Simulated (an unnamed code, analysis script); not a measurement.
# Easy axis and orbital moments of TlCrO2, part 3 of 3

Aim: the energy of TlCrO2 against the direction of its moments, and how it hangs on mesh and method.

unnamed code; PBE with U = 3.5 eV on Cr d (ortho-atomic projectors), PAW set soft_1.

So far, largest orbital moment of the d or f shell (μB): step 3 (moments along [001], mesh 4×4×2) 0.0437; step 4 (direction [100]) 0.0412; step 5 (direction [120]) 0.0412; step 6 (k-mesh 6×6×3) 0.0436.

## 7. Force theorem on 6×6×3

Level of this step: unnamed-code DFT, anisotropy from one collinear run by second variation and the force theorem; PBE+U, PAW set soft_1; PAW set soft_1 (unnamed code).

The force theorem adds spin–orbit coupling to the states of one collinear run, with charge and longitudinal magnetisation frozen, and gives all directions at once.

input.yaml reads:

```yaml
crystal:
  lattice:
    - [3.610625, 0.0, 0.0]
    - [-1.805312, 3.126893, 0.0]
    - [0.0, 0.0, 6.983358]
  atoms:
    - { symbol: Cr, position: [0.0, 0.0, 0.5], spin: 3.34 }
    - { symbol: Tl, position: [0.0, 0.0, 0.0] }
    - { symbol: O, position: [0.66666667, 0.33333333, 0.68330262] }
    - { symbol: O, position: [0.33333333, 0.66666667, 0.31669738] }
magnetization:
  spin_polarized: true
kpoints:
  mp_grid: { grid: [6, 6, 3] }
hamiltonian:
  xc: pbe
  hubbard:
    projectors: ortho-atomic
    sites: [{ species: Cr, l: d, u_eff: 3.5 }]
  pseudopotentials: { kind: paw, paw: { folder: soft_1 } }
scf:
  occupations: { method: fermi_dirac, width: 0.05 }
  max_iter: 120
  convergence: { dr2_threshold: 1.0e-08 }
basis:
  ecutwfc: 420.0
output:
  eigenstates:
    nscf_kmesh: { grid: [6, 6, 3] }
    top_band: c39
    magnetocrystalline_anisotropy:
      directions:
        - [0.0, 0.0, 1.0]
        - [1.0, 0.0, 0.0]
        - [0.0, 1.0, 0.0]
        - [0.707107, 0.0, 0.707107]
checkpoint:
  read: start
```

Started as:

```console
dft run input.yaml --threads 1 --pin off --max-ram 2048MiB --backend cpu --events-out ev --progress --plain --runs-dir out
```

Numbers of over 12 decimals in the logs are rounded to 6 here.

The program printed:

```text
Warning: checkpoint.read: spin seed differs: saved <digest>, current <digest>; the loaded state replaces the seed-built initial guess (but the starting_ns of a DFT+U solve that opens without the state's occupation matrices), so the run may converge into the producing seed's basin, or, where the symmetry group that follows from this deck's starting moments and starting_ns does not hold the saved magnetisation, lose th [...]
[...]
Crystal: 4 atoms, lattice volume = 78.842 Å³
Basis set: ecut = 420 eV, 1535 PW (Γ)
Bands: 26, of which v1, the nominal top of the filled ones, is band 20 counted from 1 (19 counted from 0)
Symmetry: 12 space group operations
[...]
k-points: 17 of 108
[...]
Starting moments: Σ|m| = 3.34 μB on 1 of 4 sites; this step starts from the density that it was given
[...]
iter 1 solved again at ethr=4.92e-8 eV; its pass at ethr=3.10e-3 eV (dr2=1.92e-5 eV) is discarded
SCF iter   1: F=—  HF=-15954.605224 eV  |F-HF|=—  |Δ(HF+E_count)|=         —  Δρ=1.72e-6 (↑1.72e-6 ↓7.97e-7)  dr2=9.21e-10  dr2_m=1.06e-9  M=3.000 μB ∫|m|=4.693 μB  β_m=0.30  ethr=4.92e-8  ⟨swp⟩=3.0  Hψ=5937  notcnv=0
eigensolver tolerance schedule: the retry pair's looser diagonalisation over-reported the residual by 20845.03 of it (diagonalisation noise at 0.49 of the residual, at the tolerance the schedule requests for it); recorded, not acted on — ethr = c·dr2/N_el stays at c = 1.0e-1
[...]
SCF iter   2: F=—  HF=-15954.605222 eV  |F-HF|=—  |Δ(HF+E_count)|=   1.89e-6  Δρ=1.42e-6 (↑1.42e-6 ↓5.87e-7)  dr2=8.08e-10  dr2_m=6.72e-10  M=3.000 μB ∫|m|=4.693 μB  β_m=0.65  ethr=2.36e-12  ⟨swp⟩=5.3  Hψ=2908  notcnv=0
SCF iter   3: F=-15954.605222 eV  HF=-15954.605222 eV  |F-HF|=5.35e-9  |Δ(HF+E_count)|=   1.44e-9  Δρ=1.72e-6 (↑1.72e-6 ↓1.11e-6)  dr2=6.12e-9  dr2_m=2.27e-10  M=3.000 μB ∫|m|=4.693 μB  ethr=2.07e-12  ⟨swp⟩=1.0  Hψ=2552  notcnv=0
SCF 1 converged in 3 iterations: F = -15954.605222 eV  dr2 = 6.12e-9
[...]
NSCF: frozen V_eff on 17 k-points
Magnetocrystalline anisotropy: 0 of 17 k-points coupled
Magnetocrystalline anisotropy: 17 of 17 k-points coupled
SCF converged after 3 iterations
Magnetization: 3.0000 μB (21.0000 up, 18.0000 down)
Absolute magnetization: 4.6922 μB (∫|ρ↑−ρ↓|, with the PAW one-centre terms)
[...]
Per-site moments (μB) at R_I (Å): [(3.344856, 1.009076), (-0.00985775, 1.253672), (-0.398907, 1.009076), (-0.398907, 1.009076)]
Free energy (F): -15954.605222 eV
[...]
Internal energy: -15954.604944 eV  (E = F + TS)
E sigma→0 (E₀):  -15954.605083 eV
Entropy (-TS):   -0.000278 eV (-0.070 meV/atom)
Fermi energy:    5.917710 eV
[...]
--- Band table (eV; the first three rows and the last of 34) ---
  k-point 0 ↑: bands = [... 16 lower, 3.8642, 4.5995, 4.6182, 5.3051, 5.3051, 7.0956, 7.0956, 9.0628, ... 2 higher]
  k-point 1 ↑: bands = [... 16 lower, 3.8495, 4.4695, 5.3337, 5.3337, 5.5603, 7.0827, 7.0827, 7.7870, ... 2 higher]
  k-point 2 ↑: bands = [... 16 lower, 3.7694, 4.1538, 5.0367, 5.2572, 5.5273, 6.5422, 7.0531, 9.7027, ... 2 higher]
  k-point 16 ↓: bands = [... 16 lower, 4.2076, 4.8468, 8.3710, 8.3710, 9.9063, 10.0039, 10.0039, 10.3203, ... 2 higher]
Occupation matrices written to <dir>
```

Elapsed: 99 s, on 1 thread of Arm Neoverse V1, shared host; peak memory 0.37 GiB.

magnetocrystalline_anisotropy.tsv:

```text
# direction_x	direction_y	direction_z	energy_mev	energy_tetrahedra_mev	beyond_first_order_mev	atom_0_mev	atom_1_mev	atom_2_mev	atom_3_mev	orbital_0_along_direction_mub	orbital_1_along_direction_mub	orbital_2_along_direction_mub	orbital_3_along_direction_mub
# format = dft-magnetocrystalline-anisotropy/3
# nscf_kmesh_grid = 6 6 3
# nscf_kmesh_shift = 0 0 0
# n_bands = 59
# occupation_method = fermi_dirac
# smearing_width_ev = 0.05
# xc_rung = gga
# a1_ang = 3.61063 -2.88675e-07 0
# a2_ang = -1.80531 3.12689 0
# a3_ang = 0 0 6.98336
# atom = 0 Cr 0 0 0.5
# atom = 1 Tl 0 0 0
# atom = 2 O 0.666667 0.333333 0.683303
# atom = 3 O 0.333333 0.666667 0.316697
# kernel_functional = own
# kernel_scale = 1.05784
# goldstone_residual = 0.00998273
# bands_end_over_fermi_ev = 30.3788
# easy_direction_run = 0
# easy_direction_tetrahedra = 0
0	0	1	0	0	7.05149e-05	0	0	0	0	-0.045885	-0.00178741	0.00169725	0.00169725
1	0	0	0.0685404	0.0658274	9.10843e-05	0.0755546	-0.00558953	-7.14673e-05	-7.14673e-05	-0.0418105	-0.00171218	0.00113763	0.00113763
0	1	0	0.0685403	0.0658274	9.10845e-05	0.0755546	-0.00558975	-7.14677e-05	-7.14678e-05	-0.0418105	-0.00171218	0.00113763	0.00113763
0.707107	0	0.707107	0.0342693	0.032879	8.43443e-05	0.0377519	-0.00271104	-3.90287e-05	-3.90287e-05	-0.0438478	-0.00174975	0.00141658	0.00141658
```

## 8. Moments along [001], mesh 6×6×3

A narrower smearing tests how far the result hangs on the filling of levels near the Fermi energy.

input.yaml reads:

```yaml
crystal:
  lattice:
    - [3.610625, 0.0, 0.0]
    - [-1.805312, 3.126893, 0.0]
    - [0.0, 0.0, 6.983358]
  atoms:
    - { symbol: Cr, position: [0.0, 0.0, 0.5], spin: 3.34, spin_axis: [0.0, 0.0, 1.0] }
    - { symbol: Tl, position: [0.0, 0.0, 0.0] }
    - { symbol: O, position: [0.66666667, 0.33333333, 0.68330262] }
    - { symbol: O, position: [0.33333333, 0.66666667, 0.31669738] }
kpoints:
  mp_grid: { grid: [6, 6, 3] }
hamiltonian:
  xc: pbe
  hubbard:
    projectors: ortho-atomic
    sites: [{ species: Cr, l: d, u_eff: 3.5 }]
  pseudopotentials: { kind: paw_fr, paw: { folder: soft_1 } }
scf:
  occupations: { method: fermi_dirac, width: 0.025 }
  max_iter: 120
  convergence: { dr2_threshold: 1.0e-08 }
basis:
  ecutwfc: 420.0
magnetization:
  noncollinear: true
  spin_orbit: true
output:
  hubbard: { sites: [{ species: Cr, l: d }] }
```

The program printed:

```text
[...]
Crystal: 4 atoms, lattice volume = 78.842 Å³
Basis set: ecut = 420 eV, 1535 PW (Γ)
Bands: 48, of which v1, the nominal top of the filled ones, is band 39 counted from 1 (38 counted from 0)
Symmetry: 6 space group operations + 6 with time reversal
[...]
k-points: 17 of 108 (time reversal used)
Projection manifold: j_resolved (fully-relativistic pseudo-atomic orbitals)
[...]
k-point 2: bands = [... 35 lower, 4.7493, 5.0022, 5.2228, 5.4971, 6.5024, 7.0204, 9.0013, 9.4908, ... 5 higher]
  k-point 16: bands = [... 35 lower, 4.5124, 4.5424, 4.8336, 5.2305, 6.5479, 6.6113, 7.8064, 8.0075, ... 5 higher]
Occupation matrices written to <dir>
--- Occupation matrices: 1 shell (run DFT+U table (ortho-atomic); ε = 6.96e-4) ---
  Cr0 d_3D: site group D3d (-3m)
[...]
[key lines of the parts left out:]
SCF converged after 21 iterations
Magnetization: |M| = 2.9977 μB,  M = (+0.0000, -0.0000, +2.9977) μB
Free energy (F): -15990.449039 eV
Fermi energy:    5.863705 eV
```

Wall time 55 s (1 thread); peak memory 0.6 GiB.

It ends ferromagnetic, with 3.34 μB on the largest site. The orbital moment of Cr no. 1 has a size of 0.044 μB.

The spin–orbit runs not shown (7) differ from those above in the direction alone.

## 9. Analysis

Directions (Cartesian, up to a sign that does not matter): [001] = (0, 0, 1); [100] = (1, 0, 0); [120] = (0, 1, 0); 45 degrees from [001] = (0.707, 0, 0.707).

Energies by direction:

| method | basis | mesh | smearing (eV) | E [001] (meV/cell) | E [100] (meV/cell) | E [120] (meV/cell) | E 45 degrees from [001] (meV/cell) | cost of the runs that converged (core minutes) |
| --- | --- | --- | --- | --- | --- | --- | --- | --- |
| self-consistent | PAW set soft_1 | 4x4x2 | 0.05 | 0 | 0.0778 | 0.0778 | 0.0389 | 2.761 |
| self-consistent | PAW set soft_1 | 6x6x3 | 0.05 | 0 | 0.0571 | 0.0571 | 0.0285 | 6.097 |
| force theorem | PAW set soft_1 | 6x6x3 | 0.05 | 0 | 0.0685 | 0.0685 | 0.0343 | 1.645 |
| self-consistent | PAW set soft_1 | 6x6x3 | 0.025 | 0 | 0.0545 | 0.0545 | 0.0272 | 6.522 |

Atoms are numbered from 1 in the order of the input (the log counts from 0); those that repeat these sizes, with either sign, are left out. Spin and orbital moments of the d and f shells:

| method | basis | mesh | direction | atom | shell spin along it (μB) | orbital moment along it (μB) |
| --- | --- | --- | --- | --- | --- | --- |
| self-consistent | PAW set soft_1 | 4x4x2 | [001] | Cr no. 1 | 3.714 | -0.0437 |
| self-consistent | PAW set soft_1 | 4x4x2 | [100] | Cr no. 1 | 3.714 | -0.0412 |
| self-consistent | PAW set soft_1 | 4x4x2 | [120] | Cr no. 1 | 3.714 | -0.0412 |
| self-consistent | PAW set soft_1 | 4x4x2 | 45 degrees from [001] | Cr no. 1 | 3.714 | -0.0425 |
| self-consistent | PAW set soft_1 | 6x6x3 | [001] | Cr no. 1 | 3.704 | -0.0436 |
| self-consistent | PAW set soft_1 | 6x6x3 | [100] | Cr no. 1 | 3.704 | -0.0406 |
| self-consistent | PAW set soft_1 | 6x6x3 | [120] | Cr no. 1 | 3.704 | -0.0406 |
| self-consistent | PAW set soft_1 | 6x6x3 | 45 degrees from [001] | Cr no. 1 | 3.704 | -0.0421 |

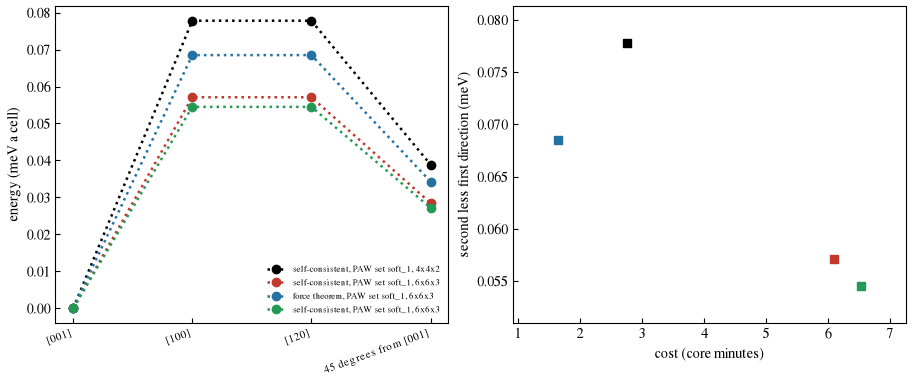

Energy by direction for each level, and one difference against cost in the same colours.

## 10. Summary of results

```json
{
 "easy direction among those tried, spin–orbit part": "[001]",
 "hardest less easiest direction, mesh 6x6x3": "0.0571 meV a cell of 4 atoms",
 "orbital moment of Cr no. 1 along its axis, moments [001]": "-0.0436 μB"
}
```

In words: The easy direction among those tried is [001], by 0.0571 meV a cell against the hardest one tried, on the mesh 6x6x3. All levels agree on the spin–orbit part's easy direction. E([100]) − E([001]) runs from 0.0545 to 0.0778 meV over the levels, while their cost spans 1.6 to 6.5 core minutes. On the mesh 6x6x3 the force theorem gives 0.0685 meV for E([100]) − E([001]) where self-consistent runs give 0.0571, at 0.27 times their cost. The size of the anisotropy is not settled between the levels. These are free energies at a smearing of 0.05 eV; extrapolated to zero smearing, E([100]) − E([001]) on the finest mesh is 0.0500 meV in place of 0.0571. On Cr no. 1 the orbital moment's part along the typed axis, for moments [001], is opposed to the spin, 1.2 % of it. Under a U each direction can settle in its own orbital filling, and a small difference of fillings would enter these energies unseen. Magnetic dipole terms are not in these energies. Point dipoles of the size of the site spins, for a spherical sample, add -0.044 meV for «[100]», -0.044 meV for «[120]» and -0.022 meV for «45 degrees from [001]» against «[001]», which leaves the lowest direction as it is. All of this holds for the ferromagnetic order, the only one run; whether the real compound orders so, or at all, is not tested, and the easy axis hangs on it.

[Logs and program files are shortened in this print: banners, set-up blocks, solver, clock and traceback lines can be left out without a mark of their own.]

[Logs are printed without paths, hosts, clocks, repeated set-up lines and the standing remarks that a program may print on its own settings, such as how far it seeks lower states.]

[Hosts, paths, dates, database ids (printed as entryN), source tags and the programs' standing remarks are cut or masked in the printed files.]
